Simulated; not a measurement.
**Run report: Al$_{2}$O$_{3}$, single-point calculation**

The run: single-point calculation of Al$_{2}$O$_{3}$ (10 atoms in the cell). Method and program: DFT LDA, scalar-relativistic, plane waves, PAW, no spin polarisation.

The structure derives from a Materials Project entry. It belongs to a series of runs on one base structure; here: all atoms moved at random (sigma 0.15 A a component). Figures and captions count atoms from 1; the log counts them from 0 in places.

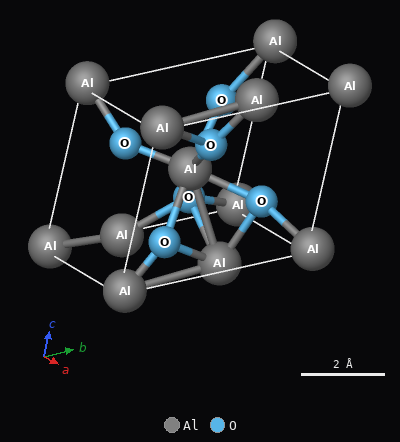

Fig. 1: The input geometry (ball-and-stick view of the cell of the calculation, set on other vectors, seen slightly off an axis). An atom can appear more than once, as a periodic image.

### Input
```yaml
crystal:
  lattice:
    - [2.3856645402, 1.3773640645, 4.430900168]
    - [-2.3856645402, 1.3773640645, 4.430900168]
    - [0.0, -2.754728129, 4.430900168]
  atoms:
    - { symbol: Al, position: [0.0545032993, -0.0115377703, -0.0215427069] }
    - { symbol: Al, position: [0.4827229927, 0.5073167335, 0.5216189404] }
    - { symbol: Al, position: [0.6490121106, 0.7304105982, 0.7120181591] }
    - { symbol: Al, position: [0.3423595407, 0.259553947, 0.3530258987] }
    - { symbol: O, position: [0.3570552421, 0.1140641574, 0.7577289524] }
    - { symbol: O, position: [0.9214812226, 0.2593543639, 0.5521639801] }
    - { symbol: O, position: [0.2245566074, 0.6367439621, 0.8553612098] }
    - { symbol: O, position: [0.7326335727, 0.3750316084, 0.1409825948] }
    - { symbol: O, position: [0.113646372, 0.743660271, 0.3778725052] }
    - { symbol: O, position: [0.6220290399, 0.8854021289, 0.2507704664] }
basis:
  ecutwfc: 420
kpoints:
  mp_grid: { grid: [6, 6, 6] }
hamiltonian:
  xc: lda
scf:
  occupations: { method: gaussian, width: 0.05 }
output:
  forces: true
  stress: true
  eigenvalues: true
  write_density: true
  write_potential: true
  elf: true
  volumetric_format: npy
```

Machine: 2 threads of AMD EPYC (Zen 3), 32 GiB of memory available, shared host.

Launch command:
```bash
dft run input.yaml --threads 2 --pin off --max-ram 5120MiB --backend cpu --events-out ev --progress --plain --runs-dir out
```

### The program's output
```
Engine: dft, x86_64-unknown-linux-gnu
Pseudopotentials: kind: paw
Pseudopotential: Al, paw, valence charge 3, recommended cutoff 420 eV (normal), Al.paw
Pseudopotential: O, paw, valence charge 6, recommended cutoff 420 eV (normal), O.paw
Functional definition: SPW92
  exchange = slater_x
  correlation = pw_c
Crystal: 10 atoms, lattice volume = 87.358 Å³
Basis set: ecut = 420 eV, 1689 PW (Γ)
Bands: 34, of which v1, the nominal top of the filled ones, is band 24 counted from 1 (23 counted from 0)
Symmetry: 1 space group operations
Space group: P1 (ITA 1), of the structure as read, at distance tolerance 4.4e-5 Å
k-points: 112 of 216 (time reversal used)
Non-local potential: Al, projectors of the file, l = 0: 2, l = 1: 2, l = 2: 1
Non-local potential: O, projectors of the file, l = 0: 2, l = 1: 2, l = 2: 1
PAW form: soft (Blöchl's): semilocal exchange-correlation on the pseudo side does not see the compensation charge
PAW frozen core: Al, regenerated for the run's functional, and the local potential with it (the file was generated under x = pbe(κ = 0.804, μ = 0.2195149727645171), c = pbe(β = 0.06672455060314922))
PAW frozen core: O, regenerated for the run's functional, and the local potential with it (the file was generated under x = pbe(κ = 0.804, μ = 0.2195149727645171), c = pbe(β = 0.06672455060314922))
PAW one-centre angular grid: Al, 110 points (default); XC on 64 Gauss nodes
PAW one-centre angular grid: O, 110 points (default); XC on 64 Gauss nodes
Initial density: superposition of atomic densities (neutral atoms: chi_scale 0, normalization atom), corrected by the library's trained network
Initial wavefunctions: pseudopotential atomic-orbital guess
Functional: x = slater, c = lda
SCF iter   1: F=—  HF=-5394.071807 eV  |F-HF|=—  |Δ(HF+E_count)|=         —  Δρ=1.72e-2  dr2=2.23e-1  ethr=1.77e-3  ⟨swp⟩=7.0  Hψ=20335  notcnv=0  defer=78
preconditioner: auto → Resta (q_TF=auto, 2.469 Å⁻¹)  ε∞=3.9  [insulator: Δε(μ)=3.830 eV  Ē_g=16.169 eV  σ=0.050 eV  W_gap=1.00  n_scr=20 (ndim 8)  ℏωp=27.5 eV  f_vac=0.000  D(μ)=0.00/eV (n_scr^D=0)  ε∞_Penn≈3.9]
SCF iter   2: F=—  HF=-5394.004992 eV  |F-HF|=—  |Δ(HF+E_count)|=   6.68e-2  Δρ=4.11e-3  dr2=6.67e-3  ethr=4.64e-4  ⟨swp⟩=2.7  Hψ=7826  notcnv=0  defer=345
SCF iter   3: F=—  HF=-5394.003187 eV  |F-HF|=—  |Δ(HF+E_count)|=   1.81e-3  Δρ=2.00e-3  dr2=2.12e-3  ethr=1.39e-5  ⟨swp⟩=2.5  Hψ=5776  notcnv=0  defer=345
SCF iter   4: F=—  HF=-5394.002535 eV  |F-HF|=—  |Δ(HF+E_count)|=   6.52e-4  Δρ=7.73e-4  dr2=3.70e-4  ethr=4.42e-6  ⟨swp⟩=2.6  Hψ=5628  notcnv=0  defer=345
SCF iter   5: F=—  HF=-5394.002437 eV  |F-HF|=—  |Δ(HF+E_count)|=   9.74e-5  Δρ=1.36e-4  dr2=1.19e-5  ethr=7.72e-7  ⟨swp⟩=2.0  Hψ=5946  notcnv=0  defer=345
SCF iter   6: F=—  HF=-5394.002437 eV  |F-HF|=—  |Δ(HF+E_count)|=   6.01e-8  Δρ=9.08e-5  dr2=5.05e-6  ethr=2.47e-8  ⟨swp⟩=2.0  Hψ=5608  notcnv=0  defer=345
SCF iter   7: F=—  HF=-5394.002436 eV  |F-HF|=—  |Δ(HF+E_count)|=   1.19e-6  Δρ=1.48e-5  dr2=1.09e-7  ethr=1.05e-8  ⟨swp⟩=2.0  Hψ=5431  notcnv=0  defer=345
SCF iter   8: F=-5394.002436 eV  HF=-5394.002436 eV  |F-HF|=4.06e-9  |Δ(HF+E_count)|=   5.17e-9  Δρ=3.69e-6  dr2=1.08e-8  ethr=2.08e-10  ⟨swp⟩=15.2  Hψ=26254  notcnv=0
SCF 1 converged in 8 iterations: F = -5394.002436 eV  dr2 = 1.08e-8
  greatest PAW one-centre occupation: 0.870 electrons in one spin orbital (limit 2), on the O atom at site 4 (counted from 0), in its partial waves of l = 0
SCF converged after 8 iterations
Free energy (F): -5394.002436 eV
Harris-Foulkes:  -5394.002436 eV  (|F-HF|=4.06e-9)
Internal energy: -5394.002436 eV  (E = F + TS)
E sigma→0 (E₀):  -5394.002436 eV
Fermi energy:    9.934525 eV
--- Per-component energies (eV) ---
  E_band       = 31.537841
  E_kinetic    = 1176.926098
  E_local      = -2048.319198  (includes V_loc(G=0)·N_el)
  E_nonlocal   = 341.048687
  E_hartree    = 747.615255
  E_xc         = -604.184266
  E_vxc        = -691.880877  (∫ρ·V_xc dr)
  E_paw        = -2660.316149  (= ΣΔE_a)
  E_vpaw       = -241.481944  (= ΣTr[D̂ρ^β])
  E_aug_tail   = 0.015325  (compensation charges beyond the density's cutoff)
  E_ewald      = -2347.592583
  E_core_change = 0.804395  (= ΣΔE_core)
  E_smearing   = -0.000000  (= −TS)
  E_closure    = -0.000000  (closes the sum)
  Σ components = -5394.002436   (vs F -5394.002436, Δ=0.00e0)
--- Forces (eV/Å), atoms counted from 1 ---
  atom   1  Al    -5.55185031    -8.02020166    -5.68159985
  atom   2  Al     1.06080639     2.88054180     0.22682721
  atom   3  Al     6.53587199     1.02482368    -0.18055834
  atom   4  Al    -3.20675717     3.34388443    -3.44087876
  atom   5  O      2.08832179     5.27156353     3.79675961
  atom   6  O     -0.88971556    -1.73511225     2.56431616
  atom   7  O      1.76545456    -1.10923935     4.47573971
  atom   8  O     -1.80917523     1.28584831    -2.83527630
  atom   9  O      0.99269941    -1.96677385    -1.09967743
  atom  10  O     -0.98564691    -0.97534671     2.17433546
  max |Σ_I F_I| component: 1.25e-5 eV/Å
--- Stress (GPa, compression-positive) ---
        7.807918       0.211793      -2.143786
        0.211794      12.068733       5.683545
       -2.143786       5.683545       0.758948
  P = ⅓ Tr σ = 6.8785 GPa (68.785 kbar)
--- Band table (eV; the first three rows and the last of 112) ---
  k-point 0: bands = ["-13.1715", "-10.6188", "-9.3849", "-8.9237", "-8.7091", "-8.1415", "-0.6001", "0.5367", "0.7711", "1.5761", "2.2450", "2.6450", "2.9372", "3.4045", "4.4234", "4.8166", "5.4041", "5.7459", "6.0375", "6.3405", "6.6541", "7.2270", "7.4615", "7.9479", "11.9211", "14.8800", "16.3280", "16.5667", "16.6937", "17.0432", "18.2388", "18.6410", "19.1962", "19.6012"]
  k-point 1: bands = ["-13.1072", "-10.6167", "-9.4295", "-8.9557", "-8.7766", "-8.1821", "-0.5170", "0.5906", "0.6537", "1.6157", "2.3060", "2.5510", "3.4911", "3.7776", "4.4723", "4.7878", "5.1953", "5.5938", "6.0394", "6.1998", "6.6402", "6.9410", "7.2454", "7.8194", "12.4683", "15.2215", "15.9286", "16.2063", "16.8509", "17.1478", "17.8830", "18.8224", "19.3176", "19.5592"]
  k-point 2: bands = ["-12.9678", "-10.6075", "-9.5579", "-9.0314", "-8.8800", "-8.2586", "-0.3434", "0.3940", "0.8956", "1.7240", "2.3778", "3.1746", "3.6884", "4.0296", "4.5204", "4.6356", "5.0563", "5.5971", "5.8644", "6.1502", "6.2472", "6.7595", "6.9596", "7.6566", "13.4905", "15.3317", "15.5707", "16.0691", "16.7724", "17.0591", "17.5462", "18.4249", "19.1669", "19.6796"]
  k-point 111: bands = ["-13.0142", "-10.3464", "-10.0466", "-8.9797", "-8.7566", "-8.1577", "-0.1126", "0.8881", "1.5436", "2.0037", "2.2677", "3.0732", "3.1849", "3.8298", "4.2723", "4.3895", "4.7559", "5.1091", "5.6709", "5.7481", "5.8950", "6.5712", "7.2107", "7.8805", "13.5892", "14.6789", "16.1805", "16.7744", "16.8654", "17.8326", "17.9701", "18.4450", "19.4840", "19.7172"]
```

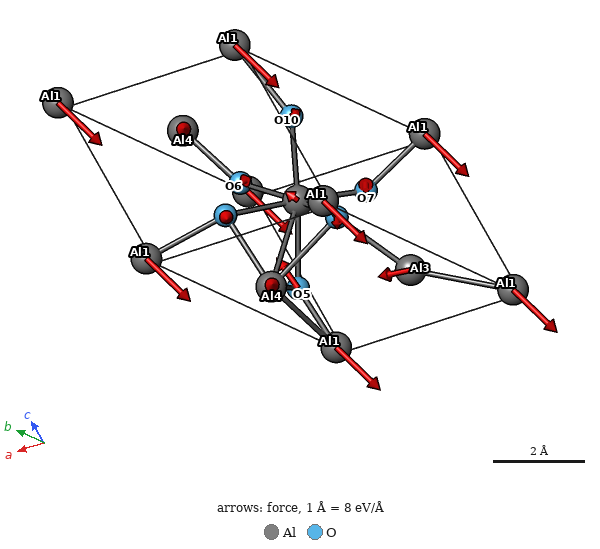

Fig. 2: Forces on the atoms as red arrows (ball-and-stick view of the cell of the calculation, set on other vectors, seen at an oblique angle; atoms are numbered from 1 in the order of the input). The largest act on Al1 (11.29 eV/Å); O5 (6.82 eV/Å); Al3 (6.62 eV/Å); Al4 (5.77 eV/Å), among others. The geometry is not a stationary point of this energy.

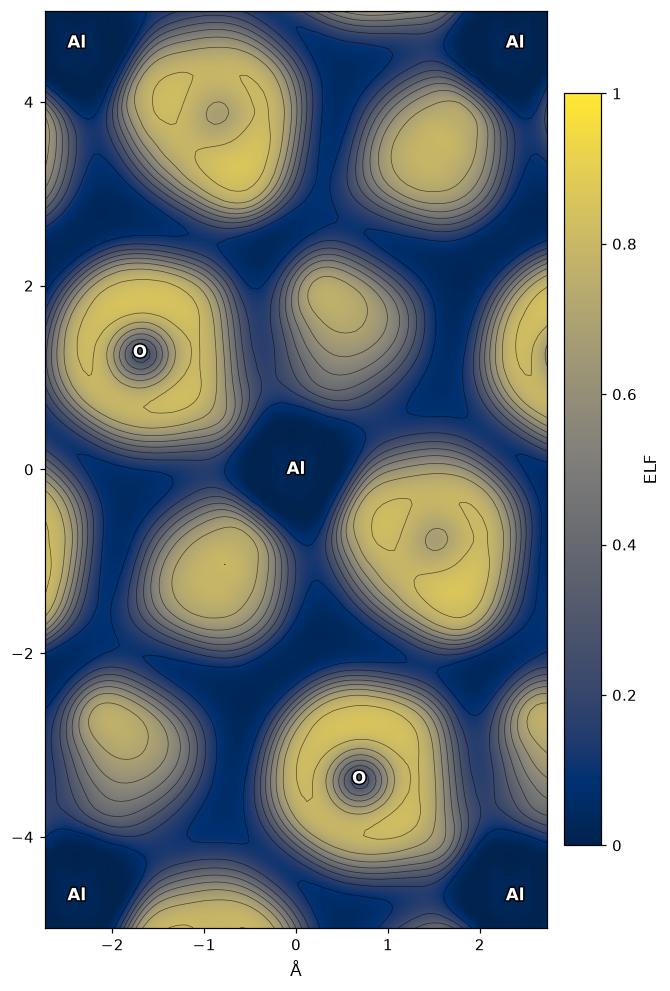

Fig. 3: Electron localisation function on the (010) plane of the conventional cell. The fields are those of the smooth PAW valence density.

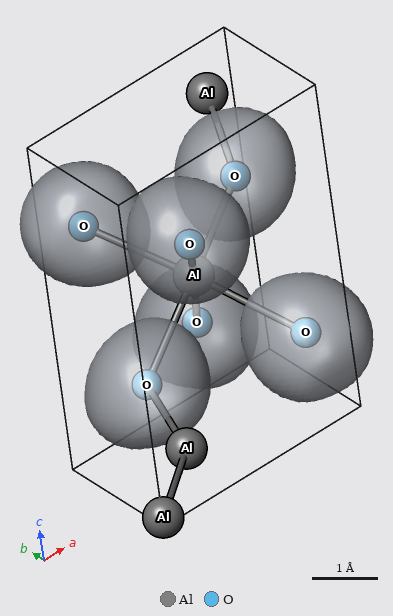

Fig. 4: Isosurface of the valence charge density (pseudo) at 0.4 e/Å³ (grey), seen slightly off an axis. Sticks mark near contacts. The outline is the cell set on symmetry axes. At this value the density breaks into separate islands; it holds about 75 % of the electrons treated as valence. It is pinched off along the Al–Al (2.38 Å) contacts. On the grid the lowest density along these lines, outside the cores, is 0.86 e/Å³ (Al–O, 1.57 Å), 0.33 e/Å³ (Al–Al, 2.38 Å), 0.7 e/Å³ (Al–O, 1.70 Å) and 0.62 e/Å³ (Al–O, 1.79 Å).

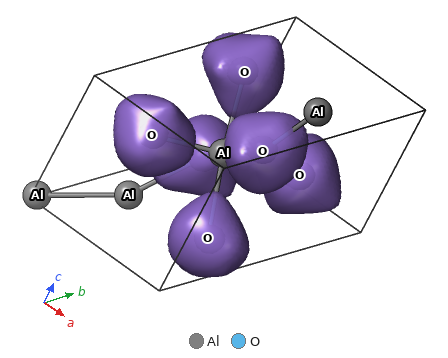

Fig. 5: Isosurface of the electron localisation function at 0.65 (purple), seen at an oblique angle. Only the valence region is drawn (cores and ρ < 0.01 e/Å³ removed). Sticks mark near contacts. The outline is the cell set on symmetry axes. Profiles from the grid: Al–O (1.57 Å): the ELF is about 0.80 at the midpoint. Al–Al (2.38 Å): the ELF is about 0.30 at the midpoint.

### Results in brief

| quantity | value |
| --- | --- |
| outcome | converged |
| space group (tolerance 0.01 Å) | P1 (1) |
| electrons treated | 48 |
| free energy | −5394.0024 eV |
| Fermi energy | 9.935 eV |
| gap on the k-point mesh | 3.97 eV |
| pressure | 6.88 GPa |
| largest force (length of the vector) | 11.288 eV/Å |
| wall time | 18 s (CPU time 35 s) |
| peak memory | 0.54 GiB |
